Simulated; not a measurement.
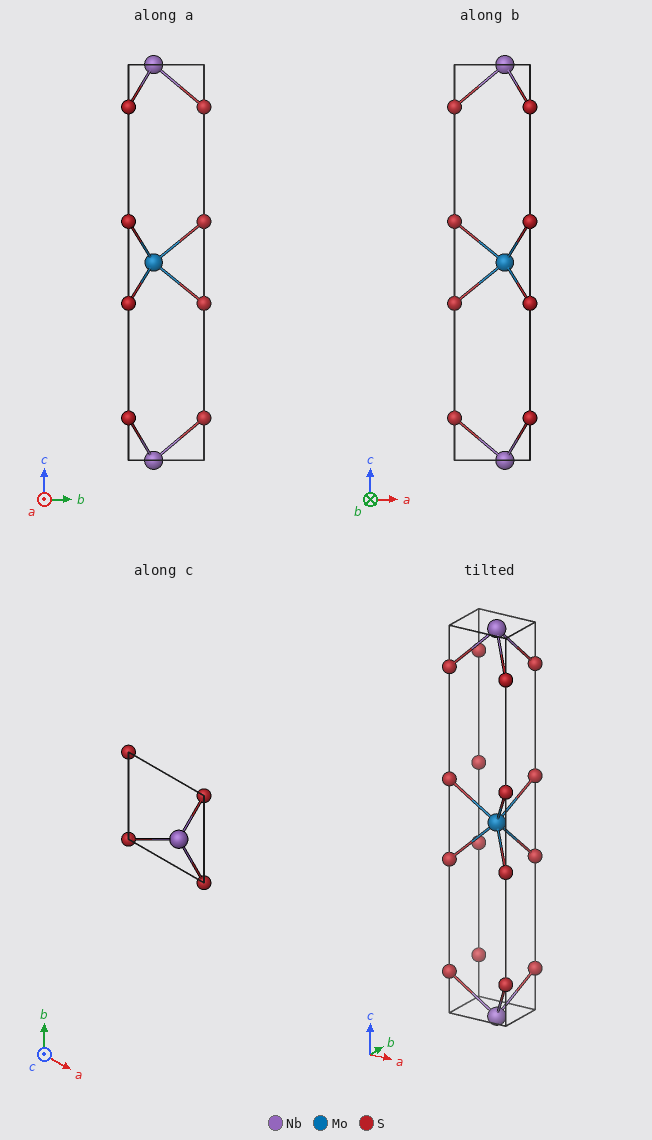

The figure gives a ball-and-stick picture of the atoms, viewed along the a axis, along the b axis, along the c axis and slightly off an axis. The wireframe shows the conventional unit cell.

Lattice parameters: a = 3.268 Å, b = 3.268 Å, c = 14.843 Å, α = 90.00°, β = 90.00°, γ = 120.00°.

Q: Turn the picture into a table of Wyckoff sites, with free fractional coordinates to two decimals.

A: Space group P-6m2 (No. 187).
```json
{"atom": "Nb", "site": "1e", "x": "0.6667", "y": "0.3333", "z": "0.00"}
{"atom": "Mo", "site": "1f", "x": "0.6667", "y": "0.3333", "z": "0.50"}
{"atom": "S", "site": "2g", "x": "0.00", "y": "0.00", "z": "0.11"}
{"atom": "S", "site": "2g", "x": "0.00", "y": "0.00", "z": "0.60"}
```

Provenance: a structure type filled with these elements by a generator (whether the compound takes this form wasn't checked). What is shown is the relaxed result from the program, DFT PBE, scalar-relativistic, plane waves, PAW.

Timing: the PBE cell relaxation behind this (6 atoms in its input) needed 3.5 min on one thread of Intel Xeon Platinum 8259CL (Skylake/Cascade Lake), with a peak memory of 0.58 GiB. The host was shared, so the time is rough. The program was a development build.
